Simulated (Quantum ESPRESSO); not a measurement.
# Does Mn₃GaC want to be a ferromagnet?

Mn₃GaC in the cubic space group Pm3̄m, with a = 3.896 Å. The total spin moment was held at a series of values (the cell holds 5 atoms), computed with PBEsol in Quantum ESPRESSO (a plane-wave cutoff of 544 eV and 8 × 8 × 8 k-points). The second plot shows the slope dE/dM, which is the magnetic field needed to hold each moment. Energies count from the state without a moment.

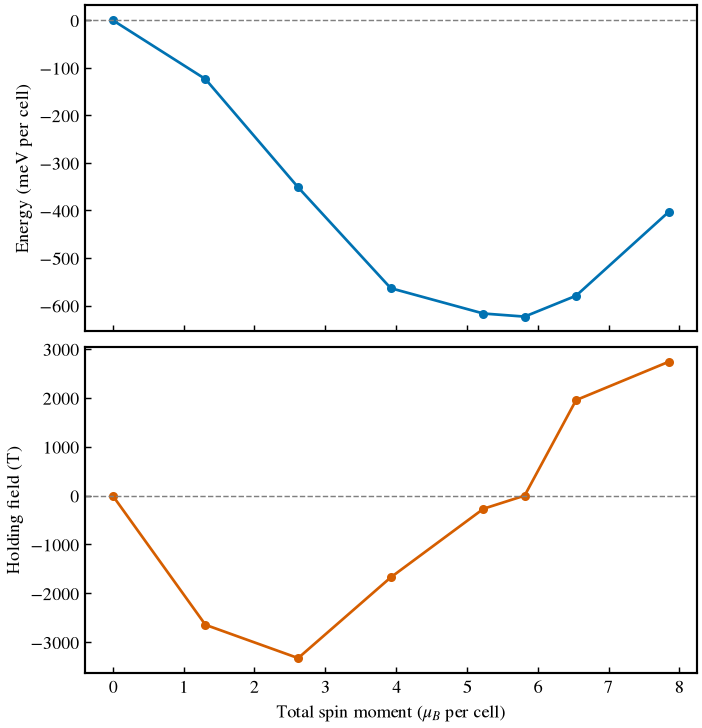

The energy falls as soon as a moment forms, so the state without spin is unstable, as by Stoner's criterion. A run with a free moment settles at 5.82 μB per cell, where the slope vanishes. The lowest point of the curve is 623 meV below the state without spin. Holding 7.85 μB would take about 2700 T. Only uniform moments are compared here; antiferromagnetic orders would need separate runs.

Measured cost of this study's runs, whether or not they are used above (Quantum ESPRESSO's pw.x, SCF, PBEsol, spin-polarised, Mn3GaC, 5 atoms, k-mesh 8×8×8, cutoff 544.2 eV): 8 runs, 60 to 72 s each, on 2 MPI ranks of Arm Neoverse V1, shared host.

[This study's Quantum ESPRESSO runs used version 7.5.]
